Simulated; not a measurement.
# LiF (Fm-3m): I_F, q = −1, part 3 of 3

One charge state (−1) of a substitutional impurity in LiF (Fm-3m), run in a cell of 54 host atoms with 1 F taken out and 1 I put in.

Plane-wave PAW DFT, PBEsol and HSE06; relaxation and single points of a defect supercell at fixed charge in a uniform background.

So far. Step 4 (Levels and charges at this geometry): Under HSE06 at the zone centre alone, the highest filled state is spin up, spread over 52 of 54 atoms, and the lowest empty one, 0.55 eV above it, is spin down, spread over 53 of 54 atoms.

### Step 4. Levels and charges at this geometry (continued)

Level of this step: plane-wave PAW DFT, HSE06; single point of a supercell at fixed charge in a uniform background; PAW set soft_1.

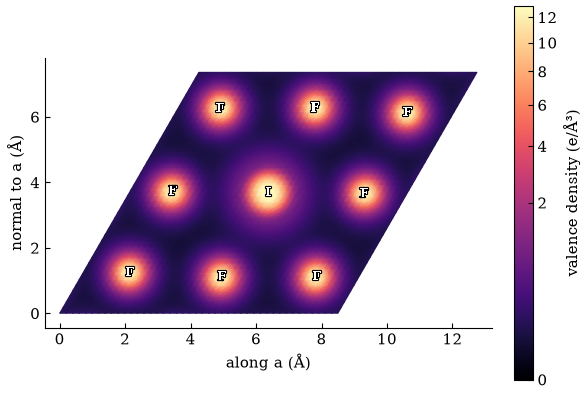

Valence density in the ac plane at fractional y = 0.500, through the centre, with atoms of F and I within 0.45 Å of it. It is the smooth field of the valence electrons, not physical close to the nuclei. The colour scale is stretched toward low values.

### Step 5. Single point

The energy is taken again at one point at (¼, ¼, ¼), on the same structure.

The sampling is now one point at (¼, ¼, ¼).

File qm1_M1.hybq/input.yaml:

```yaml
crystal:
  checkpoint: "../qm1_M1.hrelax.run"
  host: checkpoint
total_charge: -1
basis:
  ecutwfc: 420
  xc_grid: 2
hamiltonian:
  xc: hse06
  pseudopotentials: { kind: paw, paw: { folder: soft_1 } }
kpoints:
  mp_grid: { grid: [1, 1, 1], shift: [0.25, 0.25, 0.25] }
magnetization:
  spin_polarized: true
  initial_magnetization: 1
  spin_locking: { lock_magnetization: hard }
scf:
  occupations: { method: fermi_dirac, width: 0.01 }
  max_iter: 100
output:
  forces: true
  charged_corrections:
    epsilon: 2.09
    static_epsilon: 9.46
    defect_position: [0.5, 0.5, 0.5]
  eigenvalues: true
checkpoint:
  read: "../qm1_M1.hrelax.run"
  write: "../qm1_M1.hybq.run"
  compress: false
  write_wavefunctions: false
  write_every: 100000
```

On the command line:

```console
> dft run input.yaml --threads 8 --pin off --max-ram 18841MiB --backend cpu --events-out ev --progress --plain --runs-dir out
```

Numbers of over 12 decimals in the logs are rounded to 6 here.

Log:

```text
[...]
Warning: kpoints.mp_grid.shift: disabling space-group detection — at a shift other than 0 and half a step a hybrid functional's run that is held to the crystal's symmetry can end above its lowest state, and by default nothing tells of it, so the full k-mesh [...]
[...]
Crystal: 54 atoms, lattice volume = 434.138 Å³
Basis set: ecut = 420 eV, 8441 PW (Γ), exchange–correlation on 120×120×120 points (8 copies of the dense FFT grid, shifted against one another)
Bands: 195, of which v1, the nominal top of the filled ones, is band 141 counted from 1 (140 counted from 0)
Symmetry: 1 space group operations
k-points: 1
[...]
Frozen-core exchange: fock
[...]
--- Forces (eV/Å), atoms counted from 1 ---
  atom   1  Li     0.00008719     0.00009531     0.00003709
  atom   2  F      0.00279533     0.00215912     0.00328982
  [... 13 atoms left out ...]
  atom  16  F      0.00905984    -0.00707907    -0.00018421
  [... 11 atoms left out ...]
  atom  28  I     -0.00149109     0.00028011    -0.00203086
  atom  29  Li     0.00046644     0.00056288    -0.01127300
  [... 2 atoms left out ...]
  atom  32  F      0.00121454    -0.00699733     0.00907511
  atom  33  Li    -0.00248620    -0.00784737    -0.00222898
  [... 1 atom left out ...]
  atom  35  Li     0.01096214    -0.00093586     0.00152912
  [... 8 atoms left out ...]
  atom  44  F     -0.00624540    -0.00047808     0.00975839
  atom  45  Li    -0.00953217     0.00152635    -0.00236400
  [... 1 atom left out ...]
  atom  47  Li     0.00209849     0.00675036     0.00192528
  [... 3 atoms left out ...]
  atom  51  Li    -0.00024413    -0.00005414     0.01378585
  [... 3 atoms left out ...]
  max |Σ_I F_I| component: 2.45e-6 eV/Å
[...]
E_corr1          = +1.314032  (monopole, q²α_M/2εL)
[...]
--- Band table (eV) ---
[...]
[key lines of the parts left out:]
Magnetization: 1.0000 μB (141.0000 up, 140.0000 down)
Free energy (F): -34126.316639 eV
Fermi energy:    11.861248 (↑ 12.077169, ↓ 7.768336) eV
```

Wall time 1.8 min (8 threads of Arm Neoverse V1, shared host); peak memory 2 GiB; 13 min of CPU time.

Under HSE06 at one point at (¼, ¼, ¼) the largest force component on this structure is 0.02 eV/Å. Filled and empty levels lie 0.55 eV apart.

The largest moments in the atoms' spheres: I28 0.01, Li17 0.01, Li9 0.01, Li15 0.01, Li11 0.01, Li39 0.01 μB.

From the caveats of place-levels on the HSE06 run of this state at one point at (¼, ¼, ¼), each cut to its opening words:

- charge −1 (1 μB): how wide its charge is, is not read beside other atoms or cores, and a band state would take no correction
- charge −1 (1 μB): a band-filling correction moves a carrier to the host's band edge, which changes its energy by -0.197 eV
- charge −1 (1 μB): its alignment with the host at atomic sites is doubtful: the cell is too small to show whether the defect's potential has decayed: take a larger one
- charge −1 (1 μB): flagged: gap may close across zone
- charge −1 (1 μB): flagged: stability check not made

### Step 6. What came out

```
charge                                                                 : −1
total moment                                                           : 1.00 μB, locked in the input
energy gained in the first finished relaxation of this state as set up : 5.25 eV, from the randomly displaced start
largest displacement from the ideal sites (HSE06)                      : 0.42 Å, counted against the far atoms
neighbours of I28 (HSE06)                                              : Li 2.36, Li 2.36, Li 2.36, Li 2.36, Li 2.36, Li 2.36 Å
move of I28 off its site                                               : 0.00 Å
highest filled state at the first k-point                              : spin up, spread over 52 of 54 atoms
lowest empty state at the first k-point                                : 0.55 eV above it, spin down, spread over 53 of 54 atoms
largest moment in an atom's sphere                                     : 0.01 μB on Li9, 3.5 Å from the centre; 7 or more others come within a tenth of that
largest moment in an atom's sphere                                     : 0.01 μB on I28, 0.0 Å from the centre; 7 or more others come within a tenth of that
```

In words: At charge −1 the cell relaxes by 5.25 eV from its start (a figure that depends in part on that start) in its first finished relaxation; after the last one (HSE06) atoms stand up to 0.42 Å from the ideal sites; at the first k-point the highest filled state is spread over 52 of 54 atoms and the lowest empty one lies 0.55 eV above it. place-levels (HSE06) holds charge −1 at 1 μB, and puts (0/−1) at 11.63 eV (with band filling) above the valence top, with a gap of 11.55 eV. The energy fell by 5.255 eV from the randomly displaced start; against the sites as typed, Li29 ends farthest off, by 0.39 Å. Under HSE06, first to last step the energy falls by 0.015 eV; the largest move, 0.07 Å, is that of Li33 and 1 other atom alike. Under HSE06 the spin or a carrier reads as spread out; as far as it is, those hyperfine couplings shrink as the cell grows and aren't those of a centre alone. Under HSE06 at one point at (¼, ¼, ¼), the place-levels run that reads this state adds a band-filling term of -0.20 eV, which it does where it finds carriers beyond a band edge of the host. Keep in mind: one k-point off the zone centre stands for the whole zone; the images are only 8.5 Å apart; spin–orbit coupling, which can matter with heavy atoms, is left out.

[Logs are printed without paths, hosts, clocks, repeated set-up lines and the standing remarks that a program may print on its own settings, such as how far it seeks lower states.]

[Hosts, paths, dates, database ids (printed as entryN), source tags and the programs' standing remarks are cut or masked in the printed files.]

[A defect's name tells the site on which it was built; relaxed atoms can leave that site.]

[For some hosts the program warned that the k-mesh of the response run may be too coarse for force constants and the static dielectric constant; such warnings are not shown here.]
